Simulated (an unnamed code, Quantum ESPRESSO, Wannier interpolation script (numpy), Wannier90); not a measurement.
# Spin Hall response of PtAu, part 3 of 3

Aim: the intrinsic spin Hall conductivity of PtAu and its change with filling.

Quantum ESPRESSO and Wannier90; PBE, plane waves, spinors with spin–orbit coupling; Wannier interpolation.

So far. Step 8 (Interpolation on dense meshes): The model follows the run's bands within 1.5 eV of the Fermi energy to 12 meV r.m.s. and 73 meV at worst, inside the 50 and 400 meV that were set as limits. Step 8 (Interpolation on dense meshes): On the meshes from coarse to fine the spin Hall component z:xy at 300 K reads 637, 663 and 661 (hbar/e) S/cm. The last step changes it by under 1 %, so at the Fermi energy the sum has settled for this model.

**9. Spin Hall conductivity by postw90**

Level of this step: PBE plane-wave DFT on spinors with spin-orbit coupling, PseudoDojo norm-conserving fully relativistic potentials; Wannier interpolation, rigid bands, intrinsic parts (Wannier90).

postw90 gives one component by its own formula, as a check of size and sign.

Contents of w.win:

```
(the same file with)
berry = true
berry_task = shc
shc_method = qiao
berry_kmesh = 18 18 9
shc_alpha = 1
shc_beta = 2
shc_gamma = 3
kubo_adpt_smr = false
kubo_smr_fixed_en_width = 0.02
fermi_energy_min = 20.0422
fermi_energy_max = 22.0422
fermi_energy_step = 0.1
```

Command:

```sh
OMP_NUM_THREADS=1 mpirun -n 2 postw90.x w > shc.out
```

What it wrote:

```text
[excerpt: banners, tables of k-points and intermediate centres left out]
                                    SYSTEM
                                    ------
                              Lattice Vectors (Ang)
                    a_1     2.799136   0.000000   0.000000
                    a_2    -1.399568   2.424123   0.000000
                    a_3     0.000000   0.000000   4.837343
                   Unit Cell Volume:      32.82354  (Ang^3)
                        Reciprocal-Space Vectors (Ang^-1)
                    b_1     2.244688   1.295971  -0.000000
                    b_2     0.000000   2.591942   0.000000
                    b_3     0.000000  -0.000000   1.298892
 *----------------------------------------------------------------------------*
 |   Site       Fractional Coordinate          Cartesian Coordinate (Ang)     |
 +----------------------------------------------------------------------------+
 | pt   1   0.66667   0.33333   0.00000   |    1.39957   0.80804   0.00000    |
 | au   1   0.00000   0.00000   0.50000   |    0.00000   0.00000   2.41867    |
 *----------------------------------------------------------------------------*
 *-------------------------------- POSTW90 -----------------------------------*
 |  Number of Wannier Functions               :                36             |
 |  Number of electrons per state             :                 1             |
 |  Scissor shift applied to conduction bands :             0.000             |
 |  Number of valence bands                   :       not defined             |
 |  Fermi energy     :      21 steps from   20.042 to   22.042 eV             |
 |  Output verbosity (1=low, 5=high)          :                 1             |
 |  Timing Level (1=low, 5=high)              :                 1             |
[... cut ...]
 +----------------------------------------------------------------------------+
 | Completeness relation is fully satisfied [Eq. (B1), PRB 56, 12847 (1997)]  |
 +----------------------------------------------------------------------------+
 |                  b_k Vectors (Ang^-1) and Weights (Ang^2)                  |
 |                  ----------------------------------------                  |
 |            No.         b_k(x)      b_k(y)      b_k(z)        w_b           |
 |            ---        --------------------------------     --------        |
 +----------------------------------------------------------------------------+
 |                           b_k Directions (Ang^-1)                          |
 |                           -----------------------                          |
 |            No.           x           y           z                         |
 |            ---        --------------------------------                     |
 +----------------------------------------------------------------------------+
 Reading restart information from file w.chk :
 written on   at 20:26:48 ... done
 Reading overlaps from w.mmn in get_AA_R
 Reading spin matrices from w.spn in get_SS_R : Created
 Reading spin matrices from w.spn in get_SHC_R : Created
 Reading overlaps from w.mmn in get_SHC_R
 Properties calculated in module  b e r r y
   * Spin Hall Conductivity
     Qiao's SHC (Phys.Rev.B 98.214402)
     Fermi energy scan
 Calculation started
 Interpolation grid: 18 18 9
 Using fixed smearing
       fixed smearing width    0.020 eV
 Output data files related to Spin Hall conductivity:
   * w-shc-fermiscan.dat
 All done: postw90 exiting
```

T = 0 K, mesh [18, 18, 9]. The spin Hall conductivity, z:xy by shift of the Fermi energy, zero at the Fermi energy typed for the model:

```tsv
shift of the Fermi energy (eV)	spin Hall conductivity, z:xy ((hbar/e) S/cm)
-1.000	1543
-0.900	445
-0.800	685
-0.700	1030
-0.600	938
-0.500	-1261
-0.400	-534
-0.300	1486
-0.200	938
-0.100	710
0.000	185
0.100	481
0.200	481
0.300	-683
0.400	1416
0.500	1166
0.600	766
0.700	3601
0.800	152
0.900	1652
1.000	-224
```

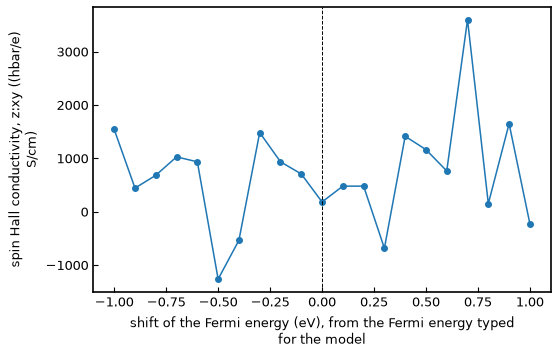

Spin Hall conductivity, z:xy against shift of the Fermi energy.

The scan is centred on the Fermi energy typed for the model. At zero temperature and on this coarse mesh it is a rough check: at zero shift it gives 185, and the dense sum at 300 K gave 661 for this component, at a Fermi energy moved by +205 meV.

**10. Size in conductance quanta**

The volume an atom is 16.41 Å³, and its cube root, d = 2.54 Å, serves as a length scale. One conductance quantum over that length gives (e²/h)/d = 3.874×10⁻⁵ S / 2.54×10⁻⁸ cm = 1525 S/cm. The computed 661 (ħ/e) × S/cm is 0.43 of that. For a sample with a resistivity of 50 μΩ cm (σ = 2×10⁴ S/cm, a value assumed for the example) the spin Hall angle, θ = (2e/ħ) σ_s/σ, would be 2 × 661/20000 = 6.6 %; authors who leave out the factor 2 quote half of that.

**11. Results**

| Property | Result |
| --- | --- |
| spin Hall conductivity z:xy (spin:current,field) at 300 K | 661 (hbar/e) S/cm |
| orbital Hall conductivity z:xy at 300 K, atom-centred L of d and f shells and p of p-block atoms | 1208 (hbar/e) S/cm |
| Wannier functions | 36, miss along the path 12 meV r.m.s. near the Fermi energy |

**Reading.** The spin Hall conductivity z:xy is 661 (hbar/e) S/cm, a sizeable value. Within ±1.0 eV this spin Hall component is largest in size, about 1054, with the Fermi energy shifted by -0.40 eV; away from zero shift the mesh wasn't checked. The largest component of the tensor is another one, x:zy with -1860 on the last mesh and -1865 on the one before. Along the transition series the intrinsic spin Hall conductivity tends to be negative up to about seven s and d electrons an atom and positive beyond, following the sign of L·S. This crystal has 10, and its sign follows the trend. The curvature is concentrated in small spots (up to 4178 Å² on the map), which is why the sums need dense meshes. The search found 5 touching points with a Chern number within 0.2 eV of the Fermi energy; their charges sum to +1, so the list is not whole. Only the intrinsic part is computed; wherever there are carriers, scattering adds side-jump and skew parts of either sign. The cell comes from a database of computed structures and need not be a phase that has been made.

[Logs and program files are shortened in this print: banners, set-up blocks, solver, clock and traceback lines can be left out without a mark of their own.]

[Logs are printed without paths, hosts, clocks, repeated set-up lines and the standing remarks that a program may print on its own settings, such as how far it seeks lower states.]

[Hosts, paths, dates, database ids (printed as entryN), source tags and the programs' standing remarks are cut or masked in the printed files.]

[Where a cell is said to come from a database of computed structures, the database is the Materials Project.]

[Lattice constants of own cells that a recipe calls measured were typed without a cited source.]

[This study's Quantum ESPRESSO runs used version 7.5.]
